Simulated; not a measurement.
# Molecular dynamics, with input and output: PF$_{3}$ (part 1 of 2)

The run: molecular dynamics of PF$_{3}$. Method and program: RKS PBE/def2-SVP.

The geometry comes from this level: r2SCAN-D4/def2-TZVP. Figures and captions count atoms from 1; the log counts them from 0 in places.

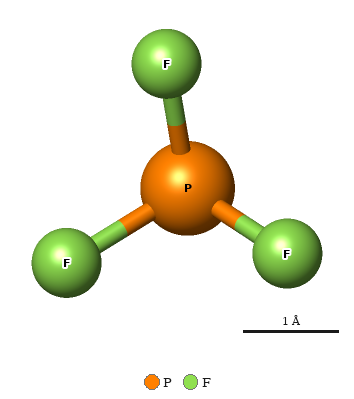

The structure as given in the input (ball-and-stick view, seen at a tilt). Bond lengths as drawn: F–P 1.58 Å.

Input:
```yaml
crystal:
  periodic: [false, false, false]
  atoms:
    - {symbol: P, position_ang: [-0.004619, 0.004466, 0.587358]}
    - {symbol: F, position_ang: [1.369797, -0.029651, -0.184829]}
    - {symbol: F, position_ang: [-0.658137, 1.197567, -0.210078]}
    - {symbol: F, position_ang: [-0.707051, -1.172381, -0.192450]}
basis:
  gaussian: {orbitals: def2-SVP}
hamiltonian: {xc: {name: PBE}}
md: {timestep: 2 fs, n_steps: 30, ensemble: nvt_nose_hoover, temperature: 700, initial_velocities: maxwell_boltzmann, seed: 93}
scf: {omitted_lower_state_checks: [starts]}
```

Command:
```bash
dft run in.yaml --threads 2 --pin off --events-out ev --progress --plain --max-ram 4352MiB
```

Log:
```
Functional definition: PBE
  name "PBE"
  cite "Perdew, Burke & Ernzerhof, Phys. Rev. Lett. 77, 3865 (1996) doi:10.1103/PhysRevLett.77.3865"
  parent pbe
  parameter kappa = 0.804
  parameter beta = 0.06672455060314922
  exchange = pbe_x(kappa = kappa, mu = beta*pi^2/3)
  correlation = pbe_c(beta = beta)
these checks for a lower state are left out or cut short: starts
651 factors; their error is unknown
mean field evaluation 1: about -17417.0500 eV, gradient 4.7e1 eV
mean field evaluation 2: about -17406.9958 eV, gradient 9.4e1 eV
mean field evaluation 4: about -17420.3197 eV, gradient 8.4e-1 eV
mean field evaluation 8: about -17420.2894 eV, gradient 4.0e-2 eV
mean field -17420.28941527 eV, -640.1838281150 hartree, gradient 2.3e-5 eV, S^2 0.000000; 0 other end points of the search recorded, 0 dependent functions left out
the calculation of the forces begins
reference -17420.28943164 eV, -640.1838287164 hartree; 21, 21 occupied and 39, 39 virtual orbitals, 651 factors
md step     0: t =     0.00 fs  T =   700.0 K  F+E_penalty+E_count = -17420.28941527 eV  E_kin = 0.180964 eV  conserved = -17420.10845127 eV  (20 SCF iters)
these checks for a lower state are left out or cut short: starts, cluster_reference, orbital_swaps, neighbouring_geometries, increment
651 factors; their error is unknown
mean field evaluation 16: about -17420.2966 eV, gradient 9.6e-3 eV
mean field -17420.26479655 eV, -640.1829233935 hartree, gradient 3.1e-5 eV, S^2 0.000000; 0 other end points of the search recorded, 0 dependent functions left out
the calculation of the forces begins
reference -17420.26481296 eV, -640.1829239968 hartree; 21, 21 occupied and 39, 39 virtual orbitals, 651 factors
md step     1: t =     2.00 fs  T =   607.5 K  F+E_penalty+E_count = -17420.26479655 eV  E_kin = 0.157057 eV  conserved = -17420.10774174 eV  (23 SCF iters)
[... from here on the SCF iterations and repeated set-up lines of each step are left out, up to the last step ...]
md step     2: t =     4.00 fs  T =   564.7 K  F+E_penalty+E_count = -17420.25340854 eV  E_kin = 0.145989 eV  conserved = -17420.10743854 eV  (23 SCF iters)
md step     3: t =     6.00 fs  T =   587.8 K  F+E_penalty+E_count = -17420.25971374 eV  E_kin = 0.151951 eV  conserved = -17420.10781995 eV  (23 SCF iters)
md step     4: t =     8.00 fs  T =   654.0 K  F+E_penalty+E_count = -17420.27765152 eV  E_kin = 0.169064 eV  conserved = -17420.10870564 eV  (23 SCF iters)
md step     5: t =    10.00 fs  T =   712.2 K  F+E_penalty+E_count = -17420.29345783 eV  E_kin = 0.184123 eV  conserved = -17420.10952954 eV  (23 SCF iters)
md step     6: t =    12.00 fs  T =   713.8 K  F+E_penalty+E_count = -17420.29405036 eV  E_kin = 0.184528 eV  conserved = -17420.10979612 eV  (23 SCF iters)
md step     7: t =    14.00 fs  T =   640.1 K  F+E_penalty+E_count = -17420.27453317 eV  E_kin = 0.165466 eV  conserved = -17420.10941529 eV  (23 SCF iters)
md step     8: t =    16.00 fs  T =   509.3 K  F+E_penalty+E_count = -17420.23988506 eV  E_kin = 0.131661 eV  conserved = -17420.10864661 eV  (23 SCF iters)
md step     9: t =    18.00 fs  T =   363.4 K  F+E_penalty+E_count = -17420.20130400 eV  E_kin = 0.093950 eV  conserved = -17420.10785681 eV  (23 SCF iters)
md step    10: t =    20.00 fs  T =   247.3 K  F+E_penalty+E_count = -17420.17067411 eV  E_kin = 0.063935 eV  conserved = -17420.10732843 eV  (23 SCF iters)
md step    11: t =    22.00 fs  T =   191.8 K  F+E_penalty+E_count = -17420.15610706 eV  E_kin = 0.049593 eV  conserved = -17420.10719368 eV  (24 SCF iters)
md step    12: t =    24.00 fs  T =   205.4 K  F+E_penalty+E_count = -17420.15973959 eV  E_kin = 0.053089 eV  conserved = -17420.10744379 eV  (24 SCF iters)
md step    13: t =    26.00 fs  T =   273.8 K  F+E_penalty+E_count = -17420.17777939 eV  E_kin = 0.070790 eV  conserved = -17420.10795545 eV  (23 SCF iters)
md step    14: t =    28.00 fs  T =   367.9 K  F+E_penalty+E_count = -17420.20240095 eV  E_kin = 0.095112 eV  conserved = -17420.10852751 eV  (23 SCF iters)
md step    15: t =    30.00 fs  T =   454.7 K  F+E_penalty+E_count = -17420.22486828 eV  E_kin = 0.117552 eV  conserved = -17420.10894628 eV  (23 SCF iters)
md step    16: t =    32.00 fs  T =   510.1 K  F+E_penalty+E_count = -17420.23882444 eV  E_kin = 0.131871 eV  conserved = -17420.10908019 eV  (23 SCF iters)
md step    17: t =    34.00 fs  T =   526.3 K  F+E_penalty+E_count = -17420.24231657 eV  E_kin = 0.136065 eV  conserved = -17420.10894529 eV  (11 SCF iters)
md step    18: t =    36.00 fs  T =   511.5 K  F+E_penalty+E_count = -17420.23761445 eV  E_kin = 0.132241 eV  conserved = -17420.10866555 eV  (23 SCF iters)
md step    19: t =    38.00 fs  T =   483.4 K  F+E_penalty+E_count = -17420.22940866 eV  E_kin = 0.124959 eV  conserved = -17420.10834783 eV  (23 SCF iters)
md step    20: t =    40.00 fs  T =   462.6 K  F+E_penalty+E_count = -17420.22311221 eV  E_kin = 0.119595 eV  conserved = -17420.10802716 eV  (23 SCF iters)
md step    21: t =    42.00 fs  T =   469.6 K  F+E_penalty+E_count = -17420.22402319 eV  E_kin = 0.121409 eV  conserved = -17420.10776315 eV  (23 SCF iters)
md step    22: t =    44.00 fs  T =   519.4 K  F+E_penalty+E_count = -17420.23614113 eV  E_kin = 0.134287 eV  conserved = -17420.10772180 eV  (23 SCF iters)
md step    23: t =    46.00 fs  T =   612.6 K  F+E_penalty+E_count = -17420.25968766 eV  E_kin = 0.158360 eV  conserved = -17420.10805381 eV  (23 SCF iters)
md step    24: t =    48.00 fs  T =   727.9 K  F+E_penalty+E_count = -17420.28908786 eV  E_kin = 0.188176 eV  conserved = -17420.10868100 eV  (24 SCF iters)
md step    25: t =    50.00 fs  T =   827.9 K  F+E_penalty+E_count = -17420.31431343 eV  E_kin = 0.214019 eV  conserved = -17420.10927971 eV  (24 SCF iters)
md step    26: t =    52.00 fs  T =   876.2 K  F+E_penalty+E_count = -17420.32573525 eV  E_kin = 0.226519 eV  conserved = -17420.10951618 eV  (24 SCF iters)
md step    27: t =    54.00 fs  T =   856.8 K  F+E_penalty+E_count = -17420.31916070 eV  E_kin = 0.221492 eV  conserved = -17420.10927776 eV  (11 SCF iters)
md step    28: t =    56.00 fs  T =   780.6 K  F+E_penalty+E_count = -17420.29767195 eV  E_kin = 0.201791 eV  conserved = -17420.10870429 eV  (24 SCF iters)
md step    29: t =    58.00 fs  T =   678.9 K  F+E_penalty+E_count = -17420.26965764 eV  E_kin = 0.175496 eV  conserved = -17420.10806332 eV  (24 SCF iters)
these checks for a lower state are left out or cut short: starts, cluster_reference, orbital_swaps, neighbouring_geometries, increment
651 factors; their error is unknown
mean field -17420.24478189 eV, -640.1821878685 hartree, gradient 2.3e-5 eV, S^2 0.000000; 0 other end points of the search recorded, 0 dependent functions left out
the calculation of the forces begins
reference -17420.24479712 eV, -640.1821884280 hartree; 21, 21 occupied and 39, 39 virtual orbitals, 651 factors
these checks for a lower state are left out or cut short: starts
651 factors; their error is unknown
mean field -17420.24478189 eV, -640.1821878685 hartree, gradient 2.3e-5 eV, S^2 0.000000; 0 other end points of the search recorded, 0 dependent functions left out
the calculation of the forces begins
reference -17420.24479712 eV, -640.1821884280 hartree; 21, 21 occupied and 39, 39 virtual orbitals, 651 factors
md step    30: t =    60.00 fs  T =   588.1 K  F+E_penalty+E_count = -17420.24478189 eV  E_kin = 0.152028 eV  conserved = -17420.10760667 eV  (11 SCF iters)
```

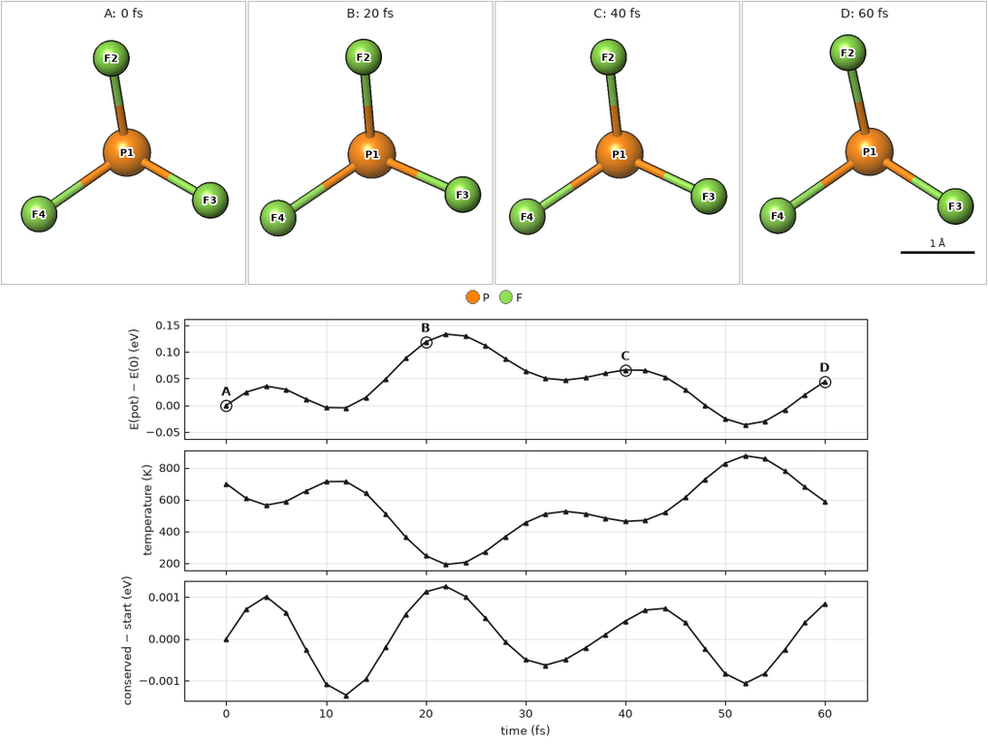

Frames of the molecular dynamics (ball-and-stick, seen at a tilt) above the curves, on which the letters mark them. The trajectory kept here has 31 frames over 60 fs. The temperature starts at 700 K, ranges from 192 to 876 K and averages 618 K over the second half. The potential energy ends 0.045 eV above its first value. The conserved quantity stays within 0.0026 eV. After an unweighted best fit of the last frame on the first, the root-mean-square displacement is 0.08 Å.

```
Total energy: -17420.24479712 eV, -640.1821884280 hartree
Atom 0 at     0.003083     0.021373     0.626691 Å, force    -0.006036    -0.012161    -2.447132 eV/Å
Atom 1 at     1.455467    -0.082900    -0.197332 Å, force    -1.324595     0.350732     0.800425 eV/Å
Atom 2 at    -0.740811     1.251718    -0.234021 Å, force     0.922470    -1.050068     0.859666 eV/Å
Atom 3 at    -0.722604    -1.200848    -0.220130 Å, force     0.408161     0.711497     0.787042 eV/Å
Dipole moment:     0.002627     0.010227     0.335135 e Å
Checks for a lower state left out: starts
```

Trajectory as extended XYZ (Å, eV, eV/Å), 31 frames, from step=0 to step=30:
```
4
Properties=species:S:1:pos:R:3:forces:R:3 step=0 time_fs=0.0 energy=-17420.28941 temperature=700.0
P    -0.0046    0.0045    0.5874   -0.0170   0.0163   2.1441
F     1.3698   -0.0297   -0.1848    1.4058  -0.0342  -0.7035
F    -0.6581    1.1976   -0.2101   -0.6694   1.2213  -0.7293
F    -0.7071   -1.1724   -0.1925   -0.7195  -1.2033  -0.7112
4
Properties=species:S:1:pos:R:3:forces:R:3 step=1 time_fs=2.0 energy=-17420.26480 temperature=607.5
P    -0.0137    0.0038    0.5856    0.5596  -0.3327   2.3936
F     1.3681   -0.0184   -0.1897    1.2158  -0.1058  -0.5498
F    -0.6405    1.1938   -0.2066   -1.0158   1.6711  -1.0456
F    -0.7081   -1.1787   -0.1882   -0.7596  -1.2327  -0.7983
4
Properties=species:S:1:pos:R:3:forces:R:3 step=2 time_fs=4.0 energy=-17420.25341 temperature=564.7
P    -0.0222    0.0027    0.5867    1.0436  -0.6364   2.3200
F     1.3688   -0.0074   -0.1956    0.9191  -0.1827  -0.3228
F    -0.6249    1.1934   -0.2052   -1.2512   1.9333  -1.2214
F    -0.7107   -1.1875   -0.1855   -0.7115  -1.1142  -0.7758
4
Properties=species:S:1:pos:R:3:forces:R:3 step=3 time_fs=6.0 energy=-17420.25971 temperature=587.8
P    -0.0293    0.0008    0.5908    1.3615  -0.8046   1.9160
F     1.3714    0.0032   -0.2022    0.5679  -0.2633  -0.0547
F    -0.6119    1.1969   -0.2064   -1.3432   1.9326  -1.2080
F    -0.7147   -1.1986   -0.1844   -0.5863  -0.8647  -0.6533
4
Properties=species:S:1:pos:R:3:forces:R:3 step=4 time_fs=8.0 energy=-17420.27765 temperature=654.0
P    -0.0347   -0.0021    0.5973    1.4928  -0.7928   1.2362
F     1.3752    0.0133   -0.2089    0.2106  -0.3449   0.2227
F    -0.6016    1.2044   -0.2099   -1.2966   1.6620  -1.0022
F    -0.7199   -1.2115   -0.1847   -0.4068  -0.5243  -0.4566
4
Properties=species:S:1:pos:R:3:forces:R:3 step=5 time_fs=10.0 energy=-17420.29346 temperature=712.2
P    -0.0383   -0.0060    0.6053    1.4648  -0.6193   0.3879
F     1.3794    0.0227   -0.2152   -0.1158  -0.4239   0.4824
F    -0.5939    1.2153   -0.2155   -1.1486   1.1865  -0.6505
F    -0.7259   -1.2254   -0.1858   -0.2004  -0.1433  -0.2197
4
Properties=species:S:1:pos:R:3:forces:R:3 step=6 time_fs=12.0 energy=-17420.29405 temperature=713.8
P    -0.0400   -0.0106    0.6138    1.3274  -0.3453  -0.4991
F     1.3833    0.0312   -0.2205   -0.3866  -0.4972   0.7033
F    -0.5886    1.2285   -0.2225   -0.9494   0.6101  -0.2277
F    -0.7324   -1.2396   -0.1875    0.0086   0.2324   0.0235
```

The run behind this (4 atoms in its input) took 15 s of wall time on 2 threads of Intel Xeon 6975P-C. The host was shared, and the program was a development build.
